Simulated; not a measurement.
# TiAl2O5 (Cmcm): V_Al-V_O, q = 0

Wanted: the geometry of V_Al-V_O at charge 0 in TiAl2O5 (Cmcm), and the states that it brings. We take a cell of 96 host atoms with 1 Al and 1 O taken out.

Main program and level: unnamed code; plane-wave PAW DFT, PBEsol; relaxation and single points of a defect supercell.

### 1. Set-up

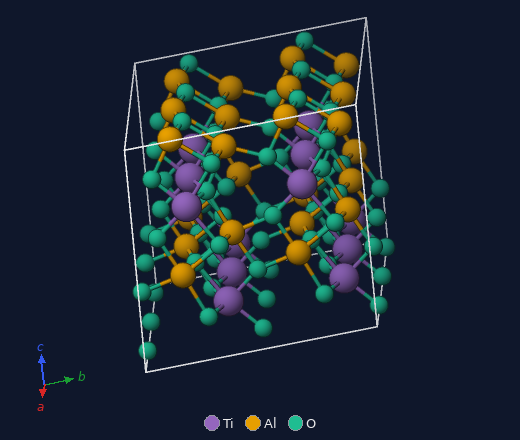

Start, viewed slightly off an axis; titanium purple, aluminium orange, oxygen teal. Bonds to atoms that aren't drawn are left out. Some periodic images of atoms are drawn too.

The cell holds 94 atoms: 12 Ti, 23 Al and 59 O. Its edges and angles: a = 10.812 Å, b = 10.030 Å, c = 9.641 Å, α = 90.0°, β = 90.0°, γ = 111.1°. It derives from TiAl2O5 (space group Cmcm). Nearest the centre at fractional (0.484, 0.452, 0.586): O46 at 1.97 Å, O40 at 2.23 Å, O9 at 2.23 Å, Al53 at 2.24 Å, O45 at 2.36 Å, Ti49 at 2.69 Å, O41 at 2.88 Å, O59 at 2.98 Å.

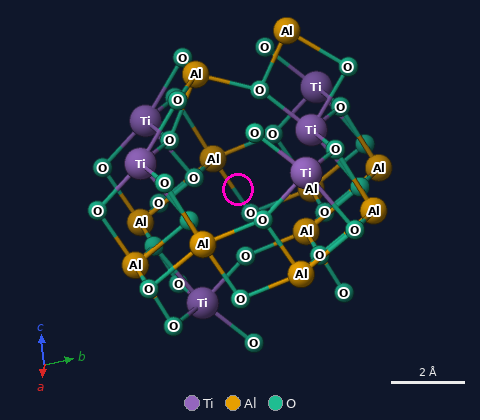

The atoms within 5 Å of the centre. A ring marks the centre wherever it is empty.

Known beforehand: the electronic dielectric constant, (4.04, 4.01, 4.42), and the static one, (10.47, 9.50, 23.16), computed on the host (DFPT, PBEsol).

The cell's shortest repeat is 9.6 Å.

Spin is on, and the cell's moment is fixed at 1 μB.

### 2. Geometry, PBEsol

Each atom starts 0.05 Å or so off its site in a random direction. Forces are taken at the zone centre alone. The electron count is odd, so at least one spin is unpaired; this run locks the moment at 1 μB.

A first try with fixed occupations did not converge (60 cycles in all, 72 s). This run has a Fermi–Dirac width of 0.01 eV.

q0_M1.relax_smeared/input.yaml reads:

```yaml
crystal:
  lattice:
    - [-10.81153327, 0.0, 0.0]
    - [3.60384442, -9.36046466, 0.0]
    - [0.0, 0.0, 9.64149422]
  atoms:
    - { symbol: Ti, position: [0.10503818, 0.31511455, 0.25] }
    - { symbol: Ti, position: [0.22829515, 0.18488545, 0.75] }
[... 2 atom lines left out ...]
    - { symbol: Al, position: [0.11974583, 0.3592375, 0.55614979] }
    - { symbol: Al, position: [0.2135875, 0.1407625, 0.44385021] }
[... 1 atom line left out ...]
    - { symbol: O, position: [0.27078353, 0.31235059, 0.93325666] }
    - { symbol: O, position: [0.27078353, 0.31235059, 0.56674334] }
    - { symbol: O, position: [0.0625498, 0.18764941, 0.43325666] }
[... 2 atom lines left out ...]
    - { symbol: O, position: [0.24526147, 0.2357844, 0.25] }
    - { symbol: O, position: [0.08807187, 0.2642156, 0.75] }
    - { symbol: O, position: [0.15177377, 0.4553213, 0.38239659] }
    - { symbol: O, position: [0.18155957, 0.0446787, 0.61760341] }
[... 1 atom line left out ...]
    - { symbol: Ti, position: [0.22829515, 0.68488545, 0.75] }
[... 3 atom lines left out ...]
    - { symbol: Al, position: [0.2135875, 0.6407625, 0.44385021] }
[... 5 atom lines left out ...]
    - { symbol: O, position: [0.18155957, 0.5446787, 0.88239659] }
[... 3 atom lines left out ...]
    - { symbol: O, position: [0.18155957, 0.5446787, 0.61760341] }
    - { symbol: Ti, position: [0.43837152, 0.31511455, 0.25] }
    - { symbol: Ti, position: [0.56162848, 0.18488545, 0.75] }
    - { symbol: Al, position: [0.45307917, 0.3592375, 0.94385021] }
[... 1 atom line left out ...]
    - { symbol: Al, position: [0.54692083, 0.1407625, 0.44385021] }
[... 1 atom line left out ...]
    - { symbol: O, position: [0.60411686, 0.31235059, 0.93325666] }
    - { symbol: O, position: [0.60411686, 0.31235059, 0.56674334] }
    - { symbol: O, position: [0.39588314, 0.18764941, 0.43325666] }
    - { symbol: O, position: [0.4851071, 0.4553213, 0.11760341] }
[... 1 atom line left out ...]
    - { symbol: O, position: [0.5785948, 0.2357844, 0.25] }
    - { symbol: O, position: [0.4214052, 0.2642156, 0.75] }
    - { symbol: O, position: [0.4851071, 0.4553213, 0.38239659] }
    - { symbol: O, position: [0.5148929, 0.0446787, 0.61760341] }
[... 1 atom line left out ...]
    - { symbol: Ti, position: [0.56162848, 0.68488545, 0.75] }
[... 2 atom lines left out ...]
    - { symbol: Al, position: [0.45307917, 0.8592375, 0.55614979] }
    - { symbol: Al, position: [0.54692083, 0.6407625, 0.44385021] }
[... 2 atom lines left out ...]
    - { symbol: O, position: [0.60411686, 0.81235059, 0.56674334] }
    - { symbol: O, position: [0.39588314, 0.68764941, 0.43325666] }
[... 1 atom line left out ...]
    - { symbol: O, position: [0.5148929, 0.5446787, 0.88239659] }
    - { symbol: O, position: [0.5785948, 0.7357844, 0.25] }
    - { symbol: O, position: [0.4214052, 0.7642156, 0.75] }
[... 5 atom lines left out ...]
    - { symbol: Al, position: [0.7864125, 0.3592375, 0.55614979] }
[... 4 atom lines left out ...]
    - { symbol: O, position: [0.72921647, 0.18764941, 0.43325666] }
[... 3 atom lines left out ...]
    - { symbol: O, position: [0.75473853, 0.2642156, 0.75] }
    - { symbol: O, position: [0.81844043, 0.4553213, 0.38239659] }
[... 2 atom lines left out ...]
    - { symbol: Ti, position: [0.89496182, 0.68488545, 0.75] }
[... 2 atom lines left out ...]
    - { symbol: Al, position: [0.7864125, 0.8592375, 0.55614979] }
    - { symbol: Al, position: [0.88025417, 0.6407625, 0.44385021] }
[... 3 atom lines left out ...]
    - { symbol: O, position: [0.72921647, 0.68764941, 0.43325666] }
[... 1 atom line left out ...]
    - { symbol: O, position: [0.84822623, 0.5446787, 0.88239659] }
[... 1 atom line left out ...]
    - { symbol: O, position: [0.75473853, 0.7642156, 0.75] }
[... 1 atom line left out ...]
    - { symbol: O, position: [0.84822623, 0.5446787, 0.61760341] }
  host:
    repeats: [3, 2, 1]
    atoms:
      - { symbol: Ti, position: [0.31511455, 0.6302291, 0.25] }
      - { symbol: Ti, position: [0.68488545, 0.3697709, 0.75] }
      # ... 14 more atoms of the perfect host
basis:
  ecutwfc: 420
  xc_grid: 2
hamiltonian:
  xc: pbesol
kpoints:
  mp_grid: { grid: [1, 1, 1] }
magnetization:
  spin_polarized: true
  initial_magnetization: 1
  spin_locking: { lock_magnetization: hard }
scf:
  occupations: { method: fermi_dirac, width: 0.01 }
  max_iter: 60
output:
  forces: true
  charged_corrections:
    epsilon: [4.04, 4.01, 4.42]
    static_epsilon: [10.47, 9.5, 23.16]
    defect_position: [0.483968, 0.451903, 0.586257]
relax:
  f_tol: 0.02
  max_steps: 80
  random_displacement: { amplitude: 0.05, seed: 6940 }
checkpoint:
  write: "../q0_M1.relax_smeared.run"
  compress: false
  write_wavefunctions: true
  write_every: 100000
```

Started as:

```
$ dft run input.yaml --threads 4 --pin off --max-ram 6594MiB --backend cpu --events-out ev --progress --plain --runs-dir out
```

Numbers of over 12 decimals in the logs are rounded to 6 here.

The program printed:

```text
[... repeated set-up lines and file paths are left out, and long positions are rounded to six places ...]
Engine: dft, aarch64-unknown-linux-gnu
Pseudopotentials: kind: paw
Pseudopotential: Ti, paw, valence charge 12, recommended cutoff 420 eV (normal), Ti.paw
Pseudopotential: Al, paw, valence charge 3, recommended cutoff 420 eV (normal), Al.paw
Pseudopotential: O, paw, valence charge 6, recommended cutoff 420 eV (normal), O.paw
Functional definition: PBEsol
  exchange = pbesol_x
  correlation = pbesol_c
Crystal: 94 atoms, lattice volume = 975.729 Å³
Basis set: ecut = 420 eV, 19047 PW (Γ), exchange–correlation on 150×144×144 points (8 copies of the dense FFT grid, shifted against one another)
Bands: 378, of which v1, the nominal top of the filled ones, is band 284 counted from 1 (283 counted from 0)
Symmetry: 1 space group operations
k-points: 1
Non-local potential: Ti, projectors of the file, l = 0: 3, l = 1: 2, l = 2: 3, l = 3: 1
Non-local potential: Al, projectors of the file, l = 0: 2, l = 1: 2, l = 2: 1
Non-local potential: O, projectors of the file, l = 0: 2, l = 1: 2, l = 2: 1
PAW form: soft (Blöchl's): semilocal exchange-correlation on the pseudo side does not see the compensation charge
PAW frozen core: Ti, regenerated for the run's functional, and the local potential with it (the file was generated under x = pbe(κ = 0.804, μ = 0.219515), c = pbe(β = 0.066725))
PAW frozen core: Al, regenerated for the run's functional, and the local potential with it (the file was generated under x = pbe(κ = 0.804, μ = 0.219515), c = pbe(β = 0.066725))
PAW frozen core: O, regenerated for the run's functional, and the local potential with it (the file was generated under x = pbe(κ = 0.804, μ = 0.219515), c = pbe(β = 0.066725))
PAW one-centre angular grid: Ti, 590 points (default); XC on 64 Gauss nodes
PAW one-centre angular grid: Al, 110 points (default); XC on 64 Gauss nodes
PAW one-centre angular grid: O, 110 points (default); XC on 64 Gauss nodes
Initial density: superposition of atomic densities (chi_scale 0.1, normalization cell, long waves kept (reshape's long-wave potential 0.13 eV rms))
Starting moments: Σ|m| = 1 μB on 94 of 94 sites
Initial wavefunctions: pseudopotential atomic-orbital guess
Functional: x = pbesol(κ = 0.804, μ = 0.123457), c = pbesol(β = 0.046)
SCF iter   1: F=—  HF=-74999.139777 eV  |F-HF|=—  |Δ(HF+E_count)|=         —  Δρ=4.50e-2 (↑4.23e-2 ↓4.50e-2)  dr2=1.08e2  dr2_m=5.62e-1  M=1.000 μB ∫|m|=1.048 μB  β_m=0.30  ethr=3.10e-3  ⟨swp⟩=6.0  Hψ=2906  notcnv=0  defer=156
preconditioner: auto → Resta (q_TF=auto, 2.492 Å⁻¹)  ε∞=5.5  [insulator: Δε(μ)=0.320 eV  Ē_g=12.202 eV  σ=0.010 eV  W_gap=1.00  n_scr=250 (ndim 8)  ℏωp=25.8 eV  f_vac=0.004  D(μ)=0.00/eV (n_scr^D=0)  ε∞_Penn≈5.5]
spin=Collinear: Resta preconditioning applied to the charge; magnetization (m = ρ↑ − ρ↓) channel mixes plain (no charge-response kernel on spin).
SCF iter   2: F=—  HF=-74980.552314 eV  |F-HF|=—  |Δ(HF+E_count)|=    1.86e1  Δρ=2.86e-2 (↑2.70e-2 ↓2.86e-2)  dr2=3.94e1  dr2_m=2.69e-1  M=1.000 μB ∫|m|=1.059 μB  β_m=0.46  ethr=3.10e-3  ⟨swp⟩=2.0  Hψ=1225  notcnv=0  defer=179
SCF iter   3: F=—  HF=-74974.192001 eV  |F-HF|=—  |Δ(HF+E_count)|=    6.36e0  Δρ=3.47e-2 (↑3.47e-2 ↓3.04e-2)  dr2=4.99e1  dr2_m=7.32e-1  M=1.000 μB ∫|m|=1.334 μB  β_m=0.39  ethr=3.10e-3  ⟨swp⟩=3.0  Hψ=1164  notcnv=0  defer=180
SCF iter   4: F=—  HF=-74970.549237 eV  |F-HF|=—  |Δ(HF+E_count)|=    3.64e0  Δρ=1.54e-2 (↑1.30e-2 ↓1.54e-2)  dr2=7.31e0  dr2_m=2.74e-1  M=1.000 μB ∫|m|=1.128 μB  β_m=0.39  ethr=3.10e-3  ⟨swp⟩=3.0  Hψ=1425  notcnv=0  defer=178
SCF iter   5: F=—  HF=-74969.901403 eV  |F-HF|=—  |Δ(HF+E_count)|=   6.48e-1  Δρ=1.23e-2 (↑7.98e-3 ↓1.23e-2)  dr2=3.60e0  dr2_m=2.19e-1  M=1.000 μB ∫|m|=1.152 μB  β_m=0.40  ethr=1.29e-3  ⟨swp⟩=2.5  Hψ=1420  notcnv=0  defer=180
SCF iter   6: F=—  HF=-74969.749072 eV  |F-HF|=—  |Δ(HF+E_count)|=   1.52e-1  Δρ=1.08e-2 (↑5.00e-3 ↓1.08e-2)  dr2=1.79e0  dr2_m=2.78e-1  M=1.000 μB ∫|m|=1.173 μB  β_m=0.41  ethr=6.36e-4  ⟨swp⟩=2.0  Hψ=942  notcnv=0  defer=180
SCF iter   7: F=—  HF=-74969.732934 eV  |F-HF|=—  |Δ(HF+E_count)|=   1.61e-2  Δρ=1.07e-2 (↑3.25e-3 ↓1.07e-2)  dr2=1.73e0  dr2_m=2.03e-1  M=1.000 μB ∫|m|=1.167 μB  β_m=0.35  ethr=3.15e-4  ⟨swp⟩=2.0  Hψ=956  notcnv=0  defer=180
SCF iter   8: F=—  HF=-74969.711548 eV  |F-HF|=—  |Δ(HF+E_count)|=   2.14e-2  Δρ=1.01e-2 (↑1.98e-3 ↓1.01e-2)  dr2=1.01e0  dr2_m=2.69e-1  M=1.000 μB ∫|m|=1.179 μB  β_m=0.40  ethr=3.05e-4  ⟨swp⟩=2.0  Hψ=881  notcnv=0  defer=180
SCF iter   9: F=—  HF=-74969.727182 eV  |F-HF|=—  |Δ(HF+E_count)|=   1.56e-2  Δρ=5.39e-3 (↑1.34e-3 ↓5.39e-3)  dr2=3.39e-1  dr2_m=6.62e-2  M=1.000 μB ∫|m|=1.163 μB  β_m=0.39  ethr=1.79e-4  ⟨swp⟩=2.0  Hψ=595  notcnv=0  defer=180
SCF iter  10: F=—  HF=-74969.726596 eV  |F-HF|=—  |Δ(HF+E_count)|=   5.86e-4  Δρ=4.74e-3 (↑6.13e-4 ↓4.74e-3)  dr2=2.45e-1  dr2_m=5.38e-2  M=1.000 μB ∫|m|=1.156 μB  β_m=0.43  ethr=5.97e-5  ⟨swp⟩=2.0  Hψ=597  notcnv=0  defer=180
SCF iter  11: F=—  HF=-74969.734762 eV  |F-HF|=—  |Δ(HF+E_count)|=   8.17e-3  Δρ=4.14e-3 (↑3.83e-4 ↓4.14e-3)  dr2=1.89e-1  dr2_m=3.78e-2  M=1.000 μB ∫|m|=1.159 μB  β_m=0.48  ethr=4.33e-5  ⟨swp⟩=2.0  Hψ=661  notcnv=0  defer=180
[...]
relax step   1: F+E_penalty+E_count = -74969.73728080 eV  Δ(F+E_penalty+E_count) = +0.000e0 eV  max|allowed force component| = 4.215e0 eV/Å  Δτ_max = 0.0000 Å  (22 SCF iters, dr2 threshold 1.00e-5 eV, accepted)
[...]
relax step   2: F+E_penalty+E_count = -74973.16039216 eV  Δ(F+E_penalty+E_count) = -3.423e0 eV  max|allowed force component| = 2.052e0 eV/Å  Δτ_max = 0.1953 Å  (12 SCF iters, dr2 threshold 1.00e-4 eV, accepted)
relax step   3: F+E_penalty+E_count = -74974.59333817 eV  Δ(F+E_penalty+E_count) = -1.433e0 eV  max|allowed force component| = 8.880e-1 eV/Å  Δτ_max = 0.2000 Å  (12 SCF iters, dr2 threshold 1.00e-4 eV, accepted)
relax step   4: F+E_penalty+E_count = -74974.71228338 eV  Δ(F+E_penalty+E_count) = -1.189e-1 eV  max|allowed force component| = 7.119e-1 eV/Å  Δτ_max = 0.2000 Å  (11 SCF iters, dr2 threshold 1.00e-4 eV, accepted)
relax step   5: F+E_penalty+E_count = -74974.78183794 eV  Δ(F+E_penalty+E_count) = -6.955e-2 eV  max|allowed force component| = 2.937e-1 eV/Å  Δτ_max = 0.1068 Å  (11 SCF iters, dr2 threshold 9.49e-5 eV, accepted)
relax step   6: F+E_penalty+E_count = -74974.79778590 eV  Δ(F+E_penalty+E_count) = -1.595e-2 eV  max|allowed force component| = 6.644e-2 eV/Å  Δτ_max = 0.0333 Å  (9 SCF iters, dr2 threshold 1.47e-5 eV, accepted)
relax step   7: F+E_penalty+E_count = -74974.79952800 eV  Δ(F+E_penalty+E_count) = -1.742e-3 eV  max|allowed force component| = 3.899e-2 eV/Å  Δτ_max = 0.0079 Å  (14 SCF iters, accepted)
relax step   8: F+E_penalty+E_count = -74974.80003725 eV  Δ(F+E_penalty+E_count) = -5.092e-4 eV  max|allowed force component| = 2.806e-2 eV/Å  Δτ_max = 0.0040 Å  (11 SCF iters, accepted)
[...]
relax step   9: F+E_penalty+E_count = -74974.80046006 eV  Δ(F+E_penalty+E_count) = -4.228e-4 eV  max|allowed force component| = 1.796e-2 eV/Å  Δτ_max = 0.0032 Å  (12 SCF iters, accepted)
NSCF: frozen V_eff on 1 k-points
the band table was solved once a step of the walk had ended and its energy, with any forces and stress, was formed, with the checks that follow a solve (3228 applications of the Hamiltonian). They found nothing against the state; [...]
SCF converged after 12 iterations
Stability checked in part: among states of this total moment the steps that led to this state did not find it unstable. No probe was made; neither looks for a lower state of another moment (fixed_total_moment; see scf.lower_state_search)
Magnetization: 1.0000 μB (284.0000 up, 283.0000 down)
Absolute magnetization: 1.1485 μB (∫|ρ↑−ρ↓|, with the PAW one-centre terms)
Spin contamination: 0.0032 ħ² per cell (⟨S²⟩ above its minimum at these occupations)
Per-site moments (μB) at R_I (Å): [(-0.0003191, 0.757538), (-0.00774834, 0.764169), (5.5167471199673845e-5, 0.754359), [... 91 left out ...]
Free energy (F): -74974.800460 eV
Harris-Foulkes:  -74974.800460 eV  (|F-HF|=4.80e-10)
Internal energy: -74974.799314 eV  (E = F + TS)
E sigma→0 (E₀):  -74974.799887 eV
Entropy (-TS):   -0.001146 eV (-0.012 meV/atom)
Fermi energy:    6.697414 (↑ 7.881166, ↓ 6.697408) eV
--- Per-component energies (eV) ---
  E_band       = -2941.424547
  E_kinetic    = 14328.282128
  E_local      = -37703.326080  (includes V_loc(G=0)·N_el)
  E_nonlocal   = 3111.040985
  E_hartree    = 14637.294621
  E_xc         = -6432.447822
  E_vxc        = -7735.289333  (∫ρ·V_xc dr)
  E_paw        = -31711.247177  (= ΣΔE_a)
  E_vpaw       = -4216.869044  (= ΣTr[D̂ρ^β])
  E_aug_tail   = 0.147806  (compensation charges beyond the density's cutoff)
  E_ewald      = -31208.738573
  E_core_change = 4.194796  (= ΣΔE_core)
  E_smearing   = -0.001146  (= −TS)
  E_closure    = 0.000000  (closes the sum)
  Σ components = -74974.800460   (vs F -74974.800460, Δ=0.00e0)
--- Forces (eV/Å), atoms counted from 1 ---
  atom   1  Ti     0.00279741    -0.00339643    -0.00658485
  atom   2  Ti     0.00859097     0.01032085     0.01796434
  [... 6 atoms left out ...]
  atom   9  O      0.00596348    -0.00120198    -0.00902993
  [... 30 atoms left out ...]
  atom  40  O     -0.00755473     0.00507451     0.00694523
  atom  41  O     -0.01030190     0.00324452    -0.01165939
  [... 3 atoms left out ...]
  atom  45  O     -0.00278082    -0.00318224    -0.00159361
  atom  46  O      0.00269761    -0.00898068     0.00199364
  [... 2 atoms left out ...]
  atom  49  Ti    -0.00395244     0.01228164    -0.00280409
  [... 3 atoms left out ...]
  atom  53  Al     0.00107222     0.00621745    -0.00459852
  [... 3 atoms left out ...]
  atom  57  O      0.00017651     0.00064307     0.00163868
  [... 1 atom left out ...]
  atom  59  O     -0.00035567    -0.00075860    -0.00423746
  [... 28 atoms left out ...]
  atom  88  O     -0.00353376    -0.00230889     0.00150336
  [... 6 atoms left out ...]
  max |Σ_I F_I| component: 2.45e-5 eV/Å
--- Band table (eV) ---
  k-point 0 ↑: bands = ["-49.8799", "-49.6241", "-49.5498", "-49.5133", [... 370 left out ...] "17.0893", "17.3065", "17.3547", "17.4475"]
  k-point 0 ↓: bands = ["-49.8801", "-49.6247", "-49.5491", "-49.5136", [... 370 left out ...] "17.0950", "17.3129", "17.3649", "17.4614"]
--- Relaxed structure (9 steps of the walk, 9 accepted, 0 SCFs on fresh bases) ---
  F+E_penalty+E_count = -74974.80046006 eV   max|allowed force component| = 1.796e-2 eV/Å
  atoms:
    - { symbol: Ti, position: [0.105827, 0.314580, 0.250121] }
    - { symbol: Ti, position: [0.234053, 0.188948, 0.746214] }
    [... 6 atoms left out ...]
    - { symbol: O, position: [0.258362, 0.298786, 0.568642] }
    [... 30 atoms left out ...]
    - { symbol: O, position: [0.607033, 0.298433, 0.571717] }
    - { symbol: O, position: [0.392104, 0.170617, 0.415675] }
    [... 3 atoms left out ...]
    - { symbol: O, position: [0.417809, 0.253226, 0.770428] }
    - { symbol: O, position: [0.488070, 0.462803, 0.381886] }
    [... 2 atoms left out ...]
    - { symbol: Ti, position: [0.569371, 0.708830, 0.770479] }
    [... 3 atoms left out ...]
    - { symbol: Al, position: [0.548291, 0.645371, 0.419412] }
    [... 3 atoms left out ...]
    - { symbol: O, position: [0.395278, 0.684953, 0.431211] }
    [... 1 atom left out ...]
    - { symbol: O, position: [0.515608, 0.546422, 0.862057] }
    [... 28 atoms left out ...]
    - { symbol: O, position: [0.728413, 0.685113, 0.430409] }
    [... 6 atoms left out ...]
```

It took 3.6 min on 4 threads of Arm Neoverse V2, shared host; peak memory 2.4 GiB; 14 min of CPU time.

Relaxation path:

```
step  energy less that of the first step (eV)  largest force component (eV/Å)
   1                                   0.0000                          4.2153
   2                                  -3.4231                          2.0518
   3                                  -4.8561                          0.8880
   4                                  -4.9750                          0.7119
   5                                  -5.0446                          0.2937
   6                                  -5.0605                          0.0664
   7                                  -5.0622                          0.0390
   8                                  -5.0628                          0.0281
   9                                  -5.0632                          0.0180
```

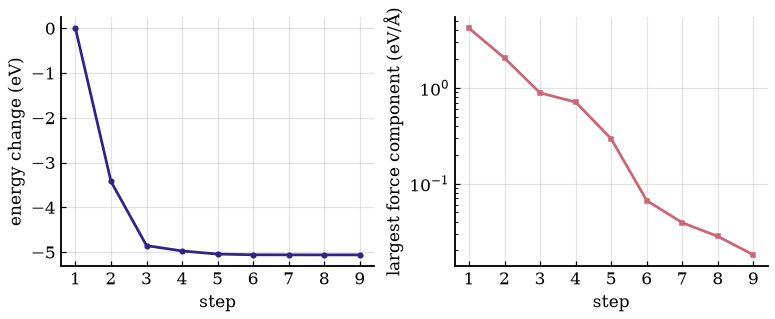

Energy and largest force along the relaxation.

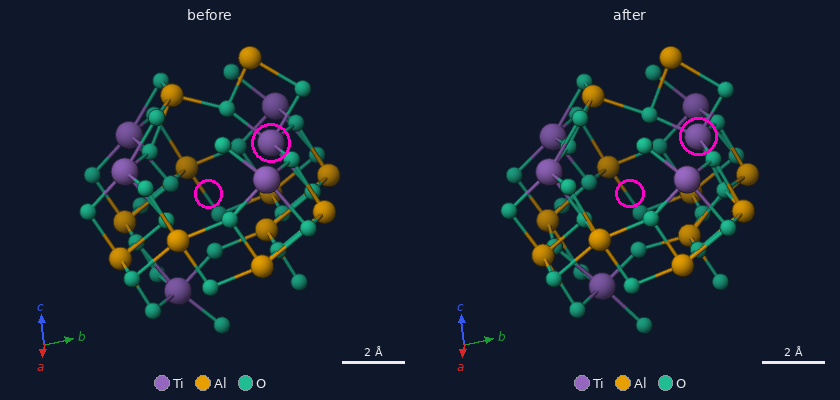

Before and after: the atoms that start within 5 Å of the centre. Ti49, which moves most, is ringed if it is among them. A ring with no atom in it marks the empty centre.

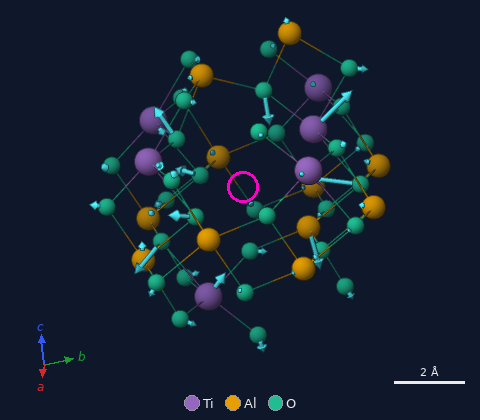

Displacements in the relaxation from the typed sites near the centre, exaggerated, the mean shift taken out; the longest in the cell stands for 0.30 Å. A ring marks the centre wherever it is empty.

The atoms that moved most (Å, from the sites as typed, ahead of the random displacement, the mean shift of all atoms taken out):

```
atom      dx      dy      dz  length
Ti49   0.004  -0.221   0.197   0.296
 O56  -0.004   0.277   0.059   0.283
Al53   0.003  -0.040  -0.236   0.240
 O41  -0.019   0.162  -0.170   0.236
 O45   0.001   0.106   0.196   0.223
 O59   0.000  -0.013  -0.197   0.197
 O40  -0.080   0.133   0.047   0.163
  O9   0.087   0.130   0.018   0.157
```

The largest force component ends at 0.0180 eV/Å, within the tolerance of 0.02 eV/Å. The energy fell by 5.06 eV, counted from the randomly displaced start.

The atoms nearest to the centre after the run:

```
atom  distance (Å)
 O46         1.973
 O40         2.373
  O9         2.376
Al53         2.422
 O45         2.571
 O59         2.802
Ti49         2.990
 O56         3.103
 O41         3.104
```

[end of part 1 of 2]

[Logs are printed without paths, hosts, clocks, repeated set-up lines and the standing remarks that a program may print on its own settings, such as how far it seeks lower states.]

[Hosts, paths, dates, database ids (printed as entryN), source tags and the programs' standing remarks are cut or masked in the printed files.]

[A defect's name tells the site on which it was built; relaxed atoms can leave that site.]

[For some hosts the program warned that the k-mesh of the response run may be too coarse for force constants and the static dielectric constant; such warnings are not shown here.]
